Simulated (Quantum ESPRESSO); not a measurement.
# Gd2SeO2: which magnetic order is lowest, part 2 of 2

A self-consistent run ends on one state, which hangs on the start. Several orders of Gd2SeO2 are started in Quantum ESPRESSO and their energies compared.

Quantum ESPRESSO 7.5; PBE with U = 6 eV on Gd f (atomic projectors); plane waves with SSSP 1.3 efficiency PBE potentials, no spin-orbit coupling.

So far, absolute magnetization (μB): step 2 (run 1, typed as ferro ++) 14.3.

## (3) Run 2 (antiferro +−)

The input, pw.in:

```
&CONTROL
  calculation = 'scf'
  prefix = 'pwscf'
  outdir = './tmp'
  pseudo_dir = './pseudo'
  disk_io = 'nowf'
  tprnfor = .true.
  tstress = .true.
/
&SYSTEM
  ibrav = 0
  celldm(1) = 8
  nat = 5
  ntyp = 4
  ecutwfc = 55
  ecutrho = 440
  nbnd = 37
  occupations = 'smearing'
  smearing = 'fd'
  degauss = 0.00999582
  nspin = 2
  starting_magnetization(1) = 0.3889
  starting_magnetization(2) = -0.3889
  starting_magnetization(3) = 0
  starting_magnetization(4) = 0
/
&ELECTRONS
  conv_thr = 1d-08
  electron_maxstep = 150
  mixing_beta = 0.3
/
ATOMIC_SPECIES
Gd1   157.2500 Gd.paw.z_18.atompaw.wentzcovitch.v1.2.upf
Gd2   157.2500 Gd.paw.z_18.atompaw.wentzcovitch.v1.2.upf
Se     78.9710 Se_pbe_v1.uspp.F.UPF
O      15.9990 O.pbe-n-kjpaw_psl.0.1.UPF
CELL_PARAMETERS alat
   0.9148636600845    0.0000000000000    0.0000000000000
  -0.4574318300422    0.7922951706425    0.0000000000000
   0.0000000000000    0.0000000000000    1.6190228572731
ATOMIC_POSITIONS crystal
Gd1     0.3333333333    0.6666666667    0.2900000000
Gd2     0.6666666667    0.3333333333    0.7100000000
Se      0.0000000000    0.0000000000    0.0000000000
O       0.3333333333    0.6666666667    0.6200000000
O       0.6666666667    0.3333333333    0.3800000000
K_POINTS automatic
6 6 6 0 0 0
HUBBARD {atomic}
U Gd1-4f 6.0000
U Gd2-4f 6.0000
```

Command:

```console
$ OMP_NUM_THREADS=1 mpirun -n 4 pw.x -nk 4 -in pw.in > pw.out
```

Log:

```text
[banner, memory and clock lines left out]
Program PWSCF v.7.5 starts

     file Gd.paw.z_18.atompaw.wentzcovitch.v1.2.upf: wavefunction(s)  6S 0P 5D 0D 4F 0F renormalized
     file Gd.paw.z_18.atompaw.wentzcovitch.v1.2.upf: wavefunction(s)  6S 0P 5D 0D 4F 0F renormalized
     file O.pbe-n-kjpaw_psl.0.1.UPF: wavefunction(s)  2P renormalized
     Message from routine setup:
     using ibrav=0 with symmetry is DISCOURAGED, use correct ibrav instead

     bravais-lattice index     =            0
     lattice parameter (alat)  =       8.0000  a.u.
     unit-cell volume          =     600.8504 (a.u.)^3
     number of atoms/cell      =            5
     number of atomic types    =            4
     number of electrons       =        54.00
     number of Kohn-Sham states=           37
     kinetic-energy cutoff     =      55.0000  Ry
     charge density cutoff     =     440.0000  Ry
     scf convergence threshold =      1.0E-08
     mixing beta               =       0.3000
     number of iterations used =            8  plain     mixing
     Exchange-correlation= SLA  PW   PBX  PBC
                           (   1   4   3   4   0   0   0)
     Hubbard projectors: atomic
     Hubbard parameters of DFT+U (Dudarev formulation) in eV:
     U(Gd1-4f) =  6.0000
     U(Gd2-4f) =  6.0000

     Internal variables: lda_plus_u =T, lda_plus_u_kind = 0

     Internal variables: orbital_resolved =F, hub_pot_fix =F, apply_U = F

     celldm(1)=   8.000000  celldm(2)=   0.000000  celldm(3)=   0.000000
     celldm(4)=   0.000000  celldm(5)=   0.000000  celldm(6)=   0.000000

     crystal axes: (cart. coord. in units of alat)
               a(1) = (   0.914864   0.000000   0.000000 )
               a(2) = (  -0.457432   0.792295   0.000000 )
               a(3) = (   0.000000   0.000000   1.619023 )

     reciprocal axes: (cart. coord. in units 2 pi/alat)
               b(1) = (  1.093059  0.631078 -0.000000 )
               b(2) = (  0.000000  1.262156  0.000000 )
               b(3) = (  0.000000 -0.000000  0.617657 )

     PseudoPot. # 1 for Gd read from file:
     Gd.paw.z_18.atompaw.wentzcovitch.v1.2.upf
     Pseudo is Projector augmented-wave + core cor, Zval = 18.0

     PseudoPot. # 2 for Gd read from file:
     Gd.paw.z_18.atompaw.wentzcovitch.v1.2.upf
     Pseudo is Projector augmented-wave + core cor, Zval = 18.0

     PseudoPot. # 3 for Se read from file:
     Se_pbe_v1.uspp.F.UPF
     Pseudo is Ultrasoft + core correction, Zval =  6.0

     PseudoPot. # 4 for O  read from file:
     O.pbe-n-kjpaw_psl.0.1.UPF
     Pseudo is Projector augmented-wave + core cor, Zval =  6.0

     atomic species   valence    mass     pseudopotential
     Gd1              18.00   157.25000     Gd( 1.00)
     Gd2              18.00   157.25000     Gd( 1.00)
     Se                6.00    78.97100     Se( 1.00)
     O                 6.00    15.99900     O ( 1.00)

     Starting magnetic structure
     atomic species   magnetization
     Gd1             0.389
     Gd2            -0.389
     Se              0.000
     O               0.000

      6 Sym. Ops. (no inversion) found

   Cartesian axes

     site n.     atom                  positions (alat units)
         1        Gd1    tau(   1) = (  -0.0000000   0.5281968   0.4695166  )
         2        Gd2    tau(   2) = (   0.4574318   0.2640984   1.1495062  )
         3        Se     tau(   3) = (   0.0000000   0.0000000   0.0000000  )
         4        O      tau(   4) = (  -0.0000000   0.5281968   1.0037942  )
         5        O      tau(   5) = (   0.4574318   0.2640984   0.6152287  )

     number of k points=    34  Fermi-Dirac smearing, width (Ry)=  0.0100
                       cart. coord. in units 2pi/alat
        k(    1) = (   0.0000000   0.0000000   0.0000000), wk =   0.0046296
        k(    2) = (   0.0000000   0.0000000   0.1029428), wk =   0.0092593
        k(    3) = (   0.0000000   0.0000000   0.2058855), wk =   0.0092593
        k(    4) = (   0.0000000   0.0000000  -0.3088283), wk =   0.0046296
        k(    5) = (   0.0000000   0.2103593   0.0000000), wk =   0.0277778
        [... 29 further k-points ...]

     Dense  grid:    93729 G-vectors     FFT dimensions: (  50,  50,  90)

     Smooth grid:    33109 G-vectors     FFT dimensions: (  36,  36,  64)

     Generating pointlists ...
     new r_m :   0.2204 (alat units)  1.7631 (a.u.) for type    1
     new r_m :   0.2204 (alat units)  1.7631 (a.u.) for type    2
     new r_m :   0.2915 (alat units)  2.3321 (a.u.) for type    3
     new r_m :   0.2204 (alat units)  1.7631 (a.u.) for type    4

     Initial potential from superposition of free atoms

     starting charge      53.9896, renormalised to      54.0000

     STARTING HUBBARD OCCUPATIONS:

     =================== HUBBARD OCCUPATIONS ===================
     ------------------------ ATOM    1 ------------------------
     Tr[ns(  1)] (up, down, total) =   7.00000  0.00000  7.00000
     Atomic magnetic moment for atom   1 =   7.00000
     [... lines left out ...]
     ------------------------ ATOM    2 ------------------------
     Tr[ns(  2)] (up, down, total) =   0.00000  7.00000  7.00000
     Atomic magnetic moment for atom   2 =  -7.00000
     [... lines left out ...]
     Number of occupied Hubbard levels =   14.0000

     Atomic wfc used for Hubbard projectors are NOT orthogonalized

     Starting wfcs are   76 randomized atomic wfcs
     Checking if some PAW data can be deallocated...

     Self-consistent Calculation

     iteration #  1     ecut=    55.00 Ry     beta= 0.30
     Davidson diagonalization with overlap
     ethr =  1.00E-02,  avg # of iterations =  2.0

     =================== HUBBARD OCCUPATIONS ===================
     ------------------------ ATOM    1 ------------------------
     Tr[ns(  1)] (up, down, total) =   7.00047  0.04369  7.04417
     Atomic magnetic moment for atom   1 =   6.95678
     [... lines left out ...]
     ------------------------ ATOM    2 ------------------------
     Tr[ns(  2)] (up, down, total) =   0.04248  7.00015  7.04263
     Atomic magnetic moment for atom   2 =  -6.95767
     [... lines left out ...]
     Number of occupied Hubbard levels =   14.0868

     total energy              =   -1495.18603442 Ry
     estimated scf accuracy    <       1.79867631 Ry

     total magnetization       =     0.00 Bohr mag/cell
     absolute magnetization    =    14.49 Bohr mag/cell

     iteration #  2     ecut=    55.00 Ry     beta= 0.30
     Davidson diagonalization with overlap
     ethr =  3.33E-03,  avg # of iterations =  2.0

     total energy              =   -1495.58304162 Ry
     estimated scf accuracy    <       0.29702632 Ry

     total magnetization       =    -0.00 Bohr mag/cell
     absolute magnetization    =    14.57 Bohr mag/cell

     [... further iterations left out ...]

     iteration # 13     ecut=    55.00 Ry     beta= 0.30
     Davidson diagonalization with overlap
     ethr =  1.10E-09,  avg # of iterations =  3.5

     total energy              =   -1495.71935512 Ry
     estimated scf accuracy    <       0.00000009 Ry

     total magnetization       =    -0.00 Bohr mag/cell
     absolute magnetization    =    14.24 Bohr mag/cell

     iteration # 14     ecut=    55.00 Ry     beta= 0.30
     Davidson diagonalization with overlap
     ethr =  1.70E-10,  avg # of iterations =  6.6

     Magnetic moment per site  (integrated on atomic sphere of radius R)
     atom   1 (R=0.220)  charge= 13.6610  magn=  6.8458
     atom   2 (R=0.220)  charge= 13.6610  magn= -6.8458
     atom   3 (R=0.292)  charge=  5.1259  magn=  0.0000
     atom   4 (R=0.220)  charge=  6.0861  magn=  0.0211
     atom   5 (R=0.220)  charge=  6.0861  magn= -0.0211

     End of self-consistent calculation

     =================== HUBBARD OCCUPATIONS ===================
     ------------------------ ATOM    1 ------------------------
     Tr[ns(  1)] (up, down, total) =   7.00155  0.06205  7.06360
     Atomic magnetic moment for atom   1 =   6.93950
     [... lines left out ...]
     ------------------------ ATOM    2 ------------------------
     Tr[ns(  2)] (up, down, total) =   0.06205  7.00155  7.06360
     Atomic magnetic moment for atom   2 =  -6.93950
     [... lines left out ...]
     Number of occupied Hubbard levels =   14.1272

     [... lines left out ...]
     the Fermi energy is    12.5947 ev

!    total energy              =   -1495.71935519 Ry
     estimated scf accuracy    <          1.8E-09 Ry
     smearing contrib. (-TS)   =      -0.00000430 Ry
     internal energy E=F+TS    =   -1495.71935089 Ry

     The total energy is F=E-TS. E is the sum of the following terms:
     one-electron contribution =    -246.56989045 Ry
     hartree contribution      =     162.23706086 Ry
     xc contribution           =     -92.26038578 Ry
     ewald contribution        =    -368.97061074 Ry
     Hubbard energy            =       0.02639917 Ry
     one-center paw contrib.   =    -950.18192394 Ry

     total magnetization       =    -0.00 Bohr mag/cell
     absolute magnetization    =    14.24 Bohr mag/cell

     convergence has been achieved in  14 iterations

     Forces acting on atoms (cartesian axes, Ry/au):

     atom    1 type  1   force =     0.00000000   -0.00000000   -0.01216716
     atom    2 type  2   force =     0.00000000    0.00000000    0.01215302
     atom    3 type  3   force =     0.00000000   -0.00000000    0.00000517
     atom    4 type  4   force =     0.00000000    0.00000000    0.02048829
     atom    5 type  4   force =     0.00000000    0.00000000   -0.02047932

     Total force =     0.033688     Total SCF correction =     0.000050

     Computing stress (Cartesian axis) and pressure

          total   stress  (Ry/bohr**3)                   (kbar)     P=       54.67
   0.00034849  -0.00000000   0.00000000           51.26       -0.00        0.00
  -0.00000000   0.00034849   0.00000000           -0.00       51.26        0.00
   0.00000000   0.00000000   0.00041791            0.00        0.00       61.48
```

Wall time 2.7 min (4 MPI ranks of Intel Xeon 6975P-C (Granite Rapids), shared host); peak memory 1.6 GiB; 11 min of CPU time.

Spin moment in the atom's sphere by atom:

| atom | spin moment in the atom's sphere (μB) |
| --- | --- |
| Gd1 | 6.85 |
| Gd2 | -6.85 |
| Se3 | 0.00 |
| O4 | 0.02 |
| O5 | -0.02 |

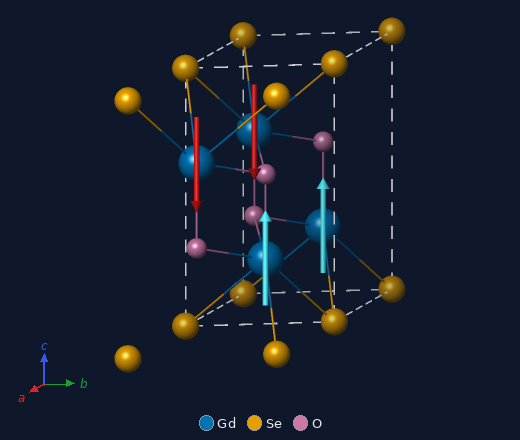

Spin moment in the atom's sphere as arrows, the longest 6.85 μB. Up and down stand for the sign. Arrows give size and sign along the axis of quantisation, drawn up and down the page. The two directions have two colours. Bonds to atoms that aren't drawn are left out. 2×1×1 cells are drawn. Some periodic images of atoms are drawn too.

Read from the output:

```yaml
smearing_term_ts: 5.85e-5 eV
pressure: 5.467 GPa
magnetization: 0 μB
absolute_magnetization: 14.24 μB
final_state: antiferromagnetic
```

## (4) Run 3, typed as no spin polarisation

The input, pw.in:

```
&CONTROL
  calculation = 'scf'
  prefix = 'pwscf'
  outdir = './tmp'
  pseudo_dir = './pseudo'
  disk_io = 'nowf'
  tprnfor = .true.
  tstress = .true.
/
&SYSTEM
  ibrav = 0
  celldm(1) = 8
  nat = 5
  ntyp = 3
  ecutwfc = 55
  ecutrho = 440
  nbnd = 37
  occupations = 'smearing'
  smearing = 'fd'
  degauss = 0.00999582
/
&ELECTRONS
  conv_thr = 1d-08
  electron_maxstep = 150
  mixing_beta = 0.3
/
ATOMIC_SPECIES
Gd    157.2500 Gd.paw.z_18.atompaw.wentzcovitch.v1.2.upf
Se     78.9710 Se_pbe_v1.uspp.F.UPF
O      15.9990 O.pbe-n-kjpaw_psl.0.1.UPF
CELL_PARAMETERS alat
   0.9148636600845    0.0000000000000    0.0000000000000
  -0.4574318300422    0.7922951706425    0.0000000000000
   0.0000000000000    0.0000000000000    1.6190228572731
ATOMIC_POSITIONS crystal
Gd      0.3333333333    0.6666666667    0.2900000000
Gd      0.6666666667    0.3333333333    0.7100000000
Se      0.0000000000    0.0000000000    0.0000000000
O       0.3333333333    0.6666666667    0.6200000000
O       0.6666666667    0.3333333333    0.3800000000
K_POINTS automatic
6 6 6 0 0 0
HUBBARD {atomic}
U Gd-4f 6.0000
```

Log:

```text
     [... lines left out ...]
Program PWSCF v.7.5 starts
     [... lines left out ...]
     number of atoms/cell      =            5
     [... lines left out ...]
     number of electrons       =        54.00
     number of Kohn-Sham states=           37
     kinetic-energy cutoff     =      55.0000  Ry
     charge density cutoff     =     440.0000  Ry
     scf convergence threshold =      1.0E-08
     [... lines left out ...]
     12 Sym. Ops., with inversion, found
     [... lines left out ...]
     number of k points=    34  Fermi-Dirac smearing, width (Ry)=  0.0100
     [... lines left out ...]
     iteration # 50     ecut=    55.00 Ry     beta= 0.30
     [... lines left out ...]
     Tr[ns(  1)] =   7.34723
     [... lines left out ...]
     Tr[ns(  2)] =   7.34723
     [... lines left out ...]
     the Fermi energy is    11.2250 ev
!    total energy              =   -1493.65822417 Ry
     estimated scf accuracy    <          1.9E-09 Ry
     smearing contrib. (-TS)   =      -0.09145248 Ry
     [... lines left out ...]
     convergence has been achieved in  50 iterations
     [... lines left out ...]
     Total force =     0.039991     Total SCF correction =     0.000214
     [... lines left out ...]
          total   stress  (Ry/bohr**3)                   (kbar)     P=       33.25
     [... lines left out ...]
```

Elapsed: 3.7 min, on 4 MPI ranks; peak memory 1.4 GiB.

Read from the output:

```yaml
smearing_term_ts: 1.244 eV
pressure: 3.325 GPa
final_state: non-magnetic (no spin polarisation)
```

## (5) The states side by side

An order is kept where moments of 0.15 μB or more survive with the typed signs; meshes match where a doubled cell samples the same k points as the first cell.

Orders:

| start | final state | typed order kept | energy over the lowest (meV a seeded atom) | largest site moment (μB) | net moment (μB a cell of the first run) | mesh matched | CPU time (s) |
| --- | --- | --- | --- | --- | --- | --- | --- |
| ferro ++ | ferromagnetic | yes | 2.704 | 6.843 | 14 | yes | 516.1 |
| antiferro +- | antiferromagnetic | yes | 0 | 6.846 | 0 | yes | 656.5 |
| no spin polarisation | non-magnetic | - | 14022 | 0 | 0 | yes | 874.8 |

## (6) Occupations of the corrected shells in the lowest state

Occupations of the Hubbard shells:

| block | type | shell | spin | electrons | occupation numbers |
| --- | --- | --- | --- | --- | --- |
| 1 | Gd1 | 4f | up | 7.002 | 0.999 1.000 1.000 1.000 1.000 1.000 1.001 |
| 1 | Gd1 | 4f | down | 0.062 | 0.006 0.007 0.007 0.007 0.009 0.009 0.017 |
| 2 | Gd2 | 4f | up | 0.062 | 0.006 0.007 0.007 0.007 0.009 0.009 0.017 |
| 2 | Gd2 | 4f | down | 7.002 | 0.999 1.000 1.000 1.000 1.000 1.000 1.001 |

## (7) Results

```json
{
 "lowest state found": "antiferromagnetic (from antiferro +-)",
 "largest site moment": "6.85 μB",
 "next state with moments": "ferromagnetic, 2.70 meV a seeded atom higher",
 "state without moments (under the same U)": "14022 meV a seeded atom higher"
}
```

What this shows: The two lowest states lie so close that the mesh, the smearing, the functional or spin–orbit coupling could swap them. Under a U the spinless run pays the Hubbard penalty of a partly filled shell, so its energy overstates what forming the moments gains. Only these 3 starts were compared; other wavevectors, canted and longer-period orders were not. The 4f shell is half filled, so the spin-only picture is fair. Energies are free energies at an electronic temperature of 1580 K, which lowers moments and differences where the moments are itinerant. In another run degenerate orbitals of a corrected shell are partly filled, so under the U its energy may be too high.

[Logs and program files are shortened in this print: banners, set-up blocks, solver, clock and traceback lines can be left out without a mark of their own.]

[Logs are printed without paths, hosts, clocks, repeated set-up lines and the standing remarks that a program may print on its own settings, such as how far it seeks lower states.]

[Hosts, paths, dates, database ids (printed as entryN), source tags and the programs' standing remarks are cut or masked in the printed files.]

[Where a cell is said to come from a database of computed structures, the database is the Materials Project.]
